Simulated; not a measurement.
Geometry relaxation of Al16CuN16 (part 1 of 3)

Al16CuN16 (defect cell, 33 atoms in the cell), computed with DFT PBE, scalar-relativistic, plane waves, PAW, spin-polarised.

The structure derives from a Materials Project entry. It belongs to a series of runs on one base structure; here: Cu interstitial, charge +0, atoms relaxed at the host's cell, started again with a moment of 3 μB.

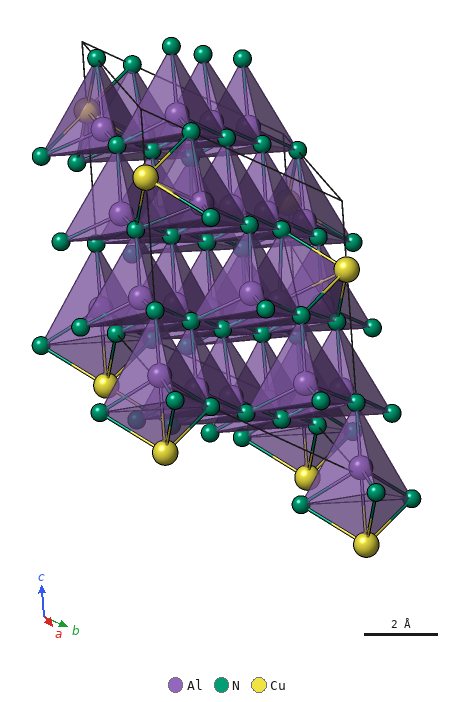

Figure 1. The structure as given in the input (polyhedral view of the cell of the calculation, seen slightly off an axis; polyhedra are completed across the faces of the cell). An atom can appear more than once, as a periodic image.

### The input
```yaml
crystal:
  lattice:
    - [4.4031742003, -4.4031742003, 4.4031742003]
    - [-4.4031742003, 4.4031742003, 4.4031742003]
    - [-4.4031742003, -4.4031742003, -4.4031742003]
  atoms:
    - { symbol: Al, position: [0.2538078855, 0.7536561415, 0.0033871302] }
    - { symbol: Al, position: [0.5015128804, 0.7454340797, 0.7498817041] }
    - { symbol: Al, position: [0.720577171, 0.7192237244, 0.470172803] }
    - { symbol: Al, position: [0.0003127726, -0.0010596134, 1.0295696927] }
    - { symbol: Al, position: [0.2800221499, -0.001046015, 0.7498913237] }
    - { symbol: Al, position: [0.0002929516, 0.7454353386, 0.2510929782] }
    - { symbol: Al, position: [0.7550175475, 0.2524401758, 0.0033829822] }
    - { symbol: Al, position: [0.5015110842, -0.0010609596, 0.496371114] }
    - { symbol: Al, position: [0.7467998387, -0.0010614866, 0.2510952056] }
    - { symbol: Al, position: [0.0002987886, 0.2786454164, 0.7498892546] }
    - { symbol: Al, position: [0.4990861782, 0.4977232862, -0.0048390713] }
    - { symbol: Al, position: [0.2538012321, 0.2524449972, 0.5045932425] }
    - { symbol: Al, position: [0.746794194, 0.5001558954, 0.7498802018] }
    - { symbol: Al, position: [0.4990875275, 0.2442157241, 0.2486692906] }
    - { symbol: Al, position: [0.0003039633, 0.5001532486, 0.4963798823] }
    - { symbol: Al, position: [0.2455788573, 0.4977263424, 0.2486675489] }
    - { symbol: "N", position: [0.2512008721, -0.0010626744, 0.0007744219] }
    - { symbol: "N", position: [0.5162903731, -0.0010638443, 0.7498801806] }
    - { symbol: "N", position: [0.7494039521, -0.0010613964, 0.4989853513] }
    - { symbol: "N", position: [0.0003005351, 0.2498343124, 0.0007752871] }
    - { symbol: "N", position: [0.2511876819, 0.2498324973, 0.749876357] }
    - { symbol: "N", position: [0.0003004707, -0.0010612596, 0.2658503316] }
    - { symbol: "N", position: [0.7502963816, 0.4989354918, -0.0001244518] }
    - { symbol: "N", position: [0.5002984909, 0.2489408283, 0.499882641] }
    - { symbol: "N", position: [0.7503011335, 0.2489375422, 0.2498813477] }
    - { symbol: "N", position: [0.0002999932, 0.5149268294, 0.7498840125] }
    - { symbol: "N", position: [0.5003029082, 0.748938256, -0.0001168454] }
    - { symbol: "N", position: [0.2503040943, 0.4989415526, 0.4998813982] }
    - { symbol: "N", position: [0.749406696, 0.7480489072, 0.7498790162] }
    - { symbol: "N", position: [0.4843071723, 0.4829429026, 0.2338888549] }
    - { symbol: "N", position: [0.000296251, 0.7480416441, 0.4989845157] }
    - { symbol: "N", position: [0.2502962337, 0.7489389619, 0.2498790612] }
    - { symbol: Cu, position: [0.0002977197, -0.0010803028, 0.7498398311], spin: 3.0 }
  host:
    lattice:
      - [0.0, 2.2015871002, 2.2015871002]
      - [2.2015871002, 0.0, 2.2015871002]
      - [2.2015871002, 2.2015871002, 0.0]
    atoms:
      - { symbol: Al, position: [0.0, 0.0, 0.0] }
      - { symbol: "N", position: [0.75, 0.75, 0.75] }
basis:
  ecutwfc: 420
  xc_grid: 2
kpoints:
  mp_grid: { grid: [2, 2, 2], shift: [0.5, 0.5, 0.5] }
hamiltonian:
  xc: pbe
scf:
  occupations: { method: gaussian, width: 0.01 }
output:
  forces: true
  stress: false
  eigenvalues: true
  populations: true
  charged_corrections:
    defect_position: [0.0, 0.0, 0.75]
    epsilon: [[8.6591, 0.0, 0.0], [0.0, 8.6591, 0.0], [0.0, 0.0, 8.6591]]
  write_density: true
  write_potential: true
  elf: true
  volumetric_format: npy
magnetization:
  spin_polarized: true
relax:
  adjacent_minimum: "off"
  f_tol: 0.025
  max_steps: 45
```

Launch command:
```bash
dft run input.yaml --threads 4 --pin off --max-ram 10240MiB --backend cpu --events-out ev --progress --plain --runs-dir out
```

### What the program printed
```
Warning: at least one further symmetry operation maps every atom of the structure, as the run holds it, onto an atom to within 2.29e-5 (fractional), and is not used: no operation is sought that the atoms, as the run holds them, miss by more than 2.00e-5, twice crystal.symmetry.tolerance (1.0e-5). The run uses 1 unitary operations. The run imposes no operation that its atoms and lattice do not hold. Figures that only the operations left out would make equal are not made equal, and some can differ by far more than the structure misses those operations by: interpolated phonon frequencies and what the tetrahedron methods give by atom among them (crystal.symmetry.tolerance lists what is known). If the more symmetric structure is meant (of a frozen-density pass: in the run whose state it reads), write the positions to more decimals or symmetrise them. If the atoms are displaced on purpose, the operation is rightly left out
Engine: dft, x86_64-unknown-linux-gnu
Pseudopotentials: kind: paw
Pseudopotential: Al, paw, valence charge 3, recommended cutoff 420 eV (normal), Al.paw
Pseudopotential: N, paw, valence charge 5, recommended cutoff 420 eV (normal), N.paw
Pseudopotential: Cu, paw, valence charge 19, recommended cutoff 420 eV (normal), Cu.paw
Functional definition: PBE
  parameter kappa = 0.804
  parameter beta = 0.06672455060314922
  exchange = pbe_x(kappa = kappa, mu = beta*pi^2/3)
  correlation = pbe_c(beta = beta)
Crystal: 33 atoms, lattice volume = 341.474 Å³
Basis set: ecut = 420 eV, 6699 PW (Γ), exchange–correlation on 108×108×108 points (8 copies of the dense FFT grid, shifted against one another)
Bands: 108, of which v1, the nominal top of the filled ones, is band 74 counted from 1 (73 counted from 0)
Symmetry: 1 space group operations
Space group: P1 (ITA 1), of the structure as read, at distance tolerance 7.0e-5 Å
Magnetic group: BNS 1.1 (UNI 1), of the structure as read, at distance tolerance 7.0e-5 Å
k-points: 4 of 8 (time reversal used)
Non-local potential: Al, projectors of the file, l = 0: 2, l = 1: 2, l = 2: 1
Non-local potential: N, projectors of the file, l = 0: 2, l = 1: 2, l = 2: 1
Non-local potential: Cu, projectors of the file, l = 0: 3, l = 1: 2, l = 2: 3, l = 3: 1
PAW form: soft (Blöchl's): semilocal exchange-correlation on the pseudo side does not see the compensation charge
PAW one-centre angular grid: Al, 110 points (default); XC on 64 Gauss nodes
PAW one-centre angular grid: N, 110 points (default); XC on 64 Gauss nodes
PAW one-centre angular grid: Cu, 590 points (default); XC on 64 Gauss nodes
Initial density: superposition of atomic densities (chi_scale 0.1, normalization cell, long waves kept (reshape's long-wave potential 0.23 eV rms))
Starting moments: Σ|m| = 3 μB on 1 of 33 sites
Initial wavefunctions: pseudopotential atomic-orbital guess
Functional: x = pbe(κ = 0.804, μ = 0.2195149727645171), c = pbe(β = 0.06672455060314922)
SCF iter   1: F=—  HF=-21424.363117 eV  |F-HF|=—  |Δ(HF+E_count)|=         —  Δρ=1.16e-1 (↑8.40e-2 ↓1.16e-1)  dr2=7.87e1  dr2_m=1.78e1  M=0.500 μB ∫|m|=0.521 μB  β_m=0.30  ethr=3.10e-3  ⟨swp⟩=6.1  Hψ=3683  notcnv=0  defer=112
preconditioner: auto → Resta (q_TF=auto, 2.371 Å⁻¹)  ε∞=3.8  [insulator: Δε(μ)=0.259 eV  Ē_g=14.086 eV  σ=0.010 eV  W_gap=0.57  n_scr=78 (ndim 8)  ℏωp=23.7 eV  f_vac=0.000  D(μ)=37.90/eV (n_scr^D=530)  ε∞_Penn≈3.8]
spin=Collinear: Resta preconditioning applied to the charge; magnetization (m = ρ↑ − ρ↓) channel mixes plain (no charge-response kernel on spin).
SCF iter   2: F=—  HF=-21408.087938 eV  |F-HF|=—  |Δ(HF+E_count)|=    1.63e1  Δρ=6.40e-2 (↑5.86e-2 ↓6.40e-2)  dr2=1.74e1  dr2_m=8.79e0  M=0.500 μB ∫|m|=0.517 μB  β_m=0.30  ethr=3.10e-3  ⟨swp⟩=3.0  Hψ=1662  notcnv=0  defer=233
SCF iter   3: F=—  HF=-21404.130541 eV  |F-HF|=—  |Δ(HF+E_count)|=    3.96e0  Δρ=4.17e-2 (↑4.17e-2 ↓4.14e-2)  dr2=2.05e0  dr2_m=4.60e0  M=0.500 μB ∫|m|=0.535 μB  β_m=0.30  ethr=3.10e-3  ⟨swp⟩=2.6  Hψ=1598  notcnv=0  defer=218
SCF iter   4: F=—  HF=-21404.072972 eV  |F-HF|=—  |Δ(HF+E_count)|=   5.76e-2  Δρ=2.94e-2 (↑2.94e-2 ↓2.78e-2)  dr2=3.17e-1  dr2_m=2.41e0  M=0.500 μB ∫|m|=0.532 μB  β_m=0.30  ethr=1.39e-3  ⟨swp⟩=2.0  Hψ=865  notcnv=0  defer=218
SCF iter   5: F=—  HF=-21404.219045 eV  |F-HF|=—  |Δ(HF+E_count)|=   1.46e-1  Δρ=2.15e-2 (↑2.15e-2 ↓1.90e-2)  dr2=3.64e-2  dr2_m=1.27e0  M=0.500 μB ∫|m|=0.523 μB  β_m=0.30  ethr=2.16e-4  ⟨swp⟩=3.0  Hψ=1379  notcnv=0  defer=218
SCF iter   6: F=—  HF=-21404.285739 eV  |F-HF|=—  |Δ(HF+E_count)|=   6.67e-2  Δρ=1.49e-2 (↑1.48e-2 ↓1.49e-2)  dr2=2.82e-3  dr2_m=6.86e-1  M=0.500 μB ∫|m|=0.516 μB  β_m=0.30  ethr=2.47e-5  ⟨swp⟩=2.5  Hψ=1077  notcnv=0  defer=218
SCF iter   7: F=—  HF=-21404.323813 eV  |F-HF|=—  |Δ(HF+E_count)|=   3.81e-2  Δρ=1.09e-2 (↑1.08e-2 ↓1.09e-2)  dr2=5.34e-4  dr2_m=3.67e-1  M=0.500 μB ∫|m|=0.515 μB  β_m=0.30  ethr=1.92e-6  ⟨swp⟩=2.0  Hψ=1469  notcnv=0  defer=218
Mixer restart at iter 7: flushing history
spin-set hold released at iteration 7 (site moments contracting): the magnetisation degrees of freedom join the quasi-Newton model from the next iteration; the mixer history was flushed
SCF iter   8: F=—  HF=-21404.344655 eV  |F-HF|=—  |Δ(HF+E_count)|=   2.08e-2  Δρ=8.08e-3 (↑7.81e-3 ↓8.08e-3)  dr2=4.52e-4  dr2_m=1.98e-1  M=0.500 μB ∫|m|=0.519 μB  β_m=0.65  ethr=3.63e-7  ⟨swp⟩=2.1  Hψ=1270  notcnv=0  defer=218
SCF iter   9: F=—  HF=-21404.370249 eV  |F-HF|=—  |Δ(HF+E_count)|=   2.56e-2  Δρ=5.67e-4 (↑5.67e-4 ↓5.14e-4)  dr2=2.37e-3  dr2_m=3.65e-5  M=0.500 μB ∫|m|=0.547 μB  β_m=0.53  ethr=3.08e-7  ⟨swp⟩=3.0  Hψ=1599  notcnv=0  defer=218
SCF iter  10: F=—  HF=-21404.369671 eV  |F-HF|=—  |Δ(HF+E_count)|=   5.78e-4  Δρ=2.67e-4 (↑2.38e-4 ↓2.67e-4)  dr2=4.58e-4  dr2_m=2.51e-5  M=0.500 μB ∫|m|=0.549 μB  β_m=0.47  ethr=3.08e-7  ⟨swp⟩=2.8  Hψ=1557  notcnv=0  defer=218
SCF iter  11: F=—  HF=-21404.369602 eV  |F-HF|=—  |Δ(HF+E_count)|=   6.93e-5  Δρ=1.05e-4 (↑8.14e-5 ↓1.05e-4)  dr2=4.43e-5  dr2_m=1.14e-5  M=0.500 μB ∫|m|=0.553 μB  β_m=0.74  ethr=3.08e-7  ⟨swp⟩=2.0  Hψ=1191  notcnv=0  defer=218
SCF iter  12: F=—  HF=-21404.369625 eV  |F-HF|=—  |Δ(HF+E_count)|=   2.36e-5  Δρ=2.43e-5 (↑1.96e-5 ↓2.43e-5)  dr2=2.54e-6  dr2_m=9.70e-7  M=0.500 μB ∫|m|=0.559 μB  β_m=0.75  ethr=1.06e-8  ⟨swp⟩=21.0  Hψ=8876  notcnv=0
SCF iter  13: F=—  HF=-21404.369628 eV  |F-HF|=—  |Δ(HF+E_count)|=   2.50e-6  Δρ=9.89e-6 (↑9.89e-6 ↓7.42e-6)  dr2=3.89e-7  dr2_m=1.47e-7  M=0.500 μB ∫|m|=0.561 μB  β_m=0.78  ethr=1.73e-9  ⟨swp⟩=9.0  Hψ=5385  notcnv=0
SCF iter  14: F=—  HF=-21404.369628 eV  |F-HF|=—  |Δ(HF+E_count)|=   5.96e-7  Δρ=3.81e-6 (↑3.81e-6 ↓2.10e-6)  dr2=3.42e-8  dr2_m=2.40e-8  M=0.500 μB ∫|m|=0.562 μB  β_m=0.89  ethr=2.64e-10  ⟨swp⟩=8.4  Hψ=4638  notcnv=0
SCF iter  15: F=-21404.369628 eV  HF=-21404.369628 eV  |F-HF|=1.11e-9  |Δ(HF+E_count)|=   1.84e-7  Δρ=2.09e-6 (↑2.09e-6 ↓1.57e-6)  dr2=2.09e-8  dr2_m=4.74e-9  M=0.500 μB ∫|m|=0.562 μB  ethr=2.32e-11  ⟨swp⟩=7.1  Hψ=4248  notcnv=0
SCF 1 converged in 15 iterations: F = -21404.369628 eV  dr2 = 2.09e-8
  greatest PAW one-centre occupation: 1.000 electrons in one spin orbital (limit 2), on the Cu atom at site 32 (counted from 0), in its partial waves of l = 0
relax step   1: F+E_penalty+E_count = -21404.36962847 eV  Δ(F+E_penalty+E_count) = +0.000e0 eV  max|allowed force component| = 3.750e-3 eV/Å  Δτ_max = 0.0000 Å  (15 SCF iters, dr2 threshold 1.56e-5 eV, accepted)
Initial density: handed on by an earlier stage of this run
Starting moments: Σ|m| = 3 μB on 1 of 33 sites; this step starts from the density that it was given
Initial wavefunctions: those handed on with the density
iter 1 solved again at ethr=1.44e-11 eV; its pass at ethr=3.10e-3 eV (dr2=2.12e-8 eV) is discarded
SCF iter   1: F=—  HF=-21404.369628 eV  |F-HF|=—  |Δ(HF+E_count)|=         —  Δρ=2.09e-6 (↑2.09e-6 ↓1.57e-6)  dr2=2.09e-8  dr2_m=4.74e-9  M=0.500 μB ∫|m|=0.562 μB  β_m=0.30  ethr=1.44e-11  ⟨swp⟩=1.0  Hψ=2064  notcnv=0
preconditioner: auto → Resta (q_TF=auto, 2.371 Å⁻¹)  ε∞=4.4  [insulator: Δε(μ)=0.137 eV  Ē_g=12.874 eV  σ=0.010 eV  W_gap=0.67  n_scr=78 (ndim 8)  ℏωp=23.7 eV  f_vac=0.000  D(μ)=38.57/eV (n_scr^D=554)  ε∞_Penn≈4.4]
spin=Collinear: Resta preconditioning applied to the charge; magnetization (m = ρ↑ − ρ↓) channel mixes plain (no charge-response kernel on spin).
iter 2 did not close the SCF: its close was put off for a magnetic moment that had not settled (scf_convergence_deferred on its scf_iter line)
SCF iter   2: F=-21404.369628 eV  HF=-21404.369628 eV  |F-HF|=1.23e-8  |Δ(HF+E_count)|=   6.87e-9  Δρ=1.40e-6 (↑1.40e-6 ↓1.04e-6)  dr2=7.15e-9  dr2_m=3.68e-9  M=0.500 μB ∫|m|=0.562 μB  β_m=0.38  ethr=1.42e-11  ⟨swp⟩=6.6  Hψ=3694  notcnv=0
iter 3 did not close the SCF: its close was put off for a magnetic moment that had not settled (scf_convergence_deferred on its scf_iter line)
SCF iter   3: F=-21404.369628 eV  HF=-21404.369628 eV  |F-HF|=9.74e-9  |Δ(HF+E_count)|=   1.12e-8  Δρ=1.17e-6 (↑1.17e-6 ↓6.83e-7)  dr2=3.34e-9  dr2_m=2.54e-9  M=0.500 μB ∫|m|=0.562 μB  β_m=0.69  ethr=4.86e-12  ⟨swp⟩=4.5  Hψ=3950  notcnv=0
iter 4 did not close the SCF: its close was put off for a magnetic moment that had not settled (scf_convergence_deferred on its scf_iter line)
SCF iter   4: F=-21404.369629 eV  HF=-21404.369629 eV  |F-HF|=1.96e-9  |Δ(HF+E_count)|=   1.88e-8  Δρ=6.47e-7 (↑6.47e-7 ↓5.01e-7)  dr2=1.75e-9  dr2_m=7.40e-10  M=0.500 μB ∫|m|=0.562 μB  β_m=0.81  ethr=2.27e-12  ⟨swp⟩=5.1  Hψ=3938  notcnv=0
SCF iter   5: F=-21404.369629 eV  HF=-21404.369629 eV  |F-HF|=1.06e-10  |Δ(HF+E_count)|=   7.47e-9  Δρ=1.24e-7 (↑1.23e-7 ↓1.24e-7)  dr2=1.47e-10  dr2_m=2.35e-12  M=0.500 μB ∫|m|=0.562 μB  ethr=1.19e-12  ⟨swp⟩=4.0  Hψ=3892  notcnv=0
SCF 2 converged in 5 iterations: F = -21404.369629 eV  dr2 = 1.47e-10
relax step   2: F+E_penalty+E_count = -21404.36962852 eV  Δ(F+E_penalty+E_count) = -4.312e-8 eV  max|allowed force component| = 3.735e-3 eV/Å  Δτ_max = 0.0000 Å  (5 SCF iters, accepted)
```

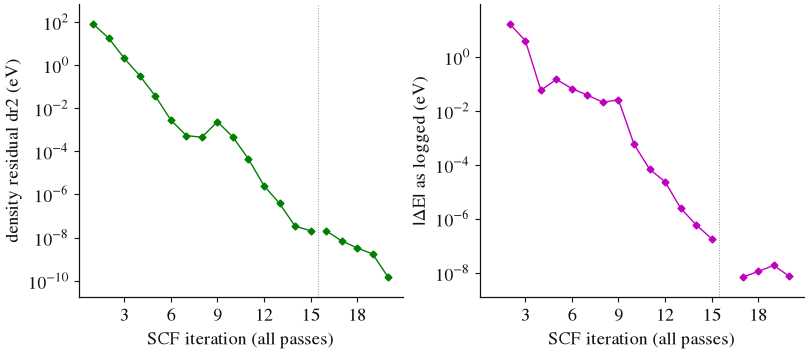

Figure 2. Convergence of the self-consistent field: density residual dr2 and size of the energy change against the SCF iteration. The dotted lines part the SCF passes of the relaxation: geometry steps, rejected trials and re-solves on a re-selected basis. The passes take 15 and 5 iterations.

Run time: the PBE relaxation behind this (33 atoms in its input) took 21 s of wall time on 4 threads of Intel Xeon 6975P-C (Granite Rapids), with a peak memory of 1.1 GiB. The machine was shared, and the program was a development build.
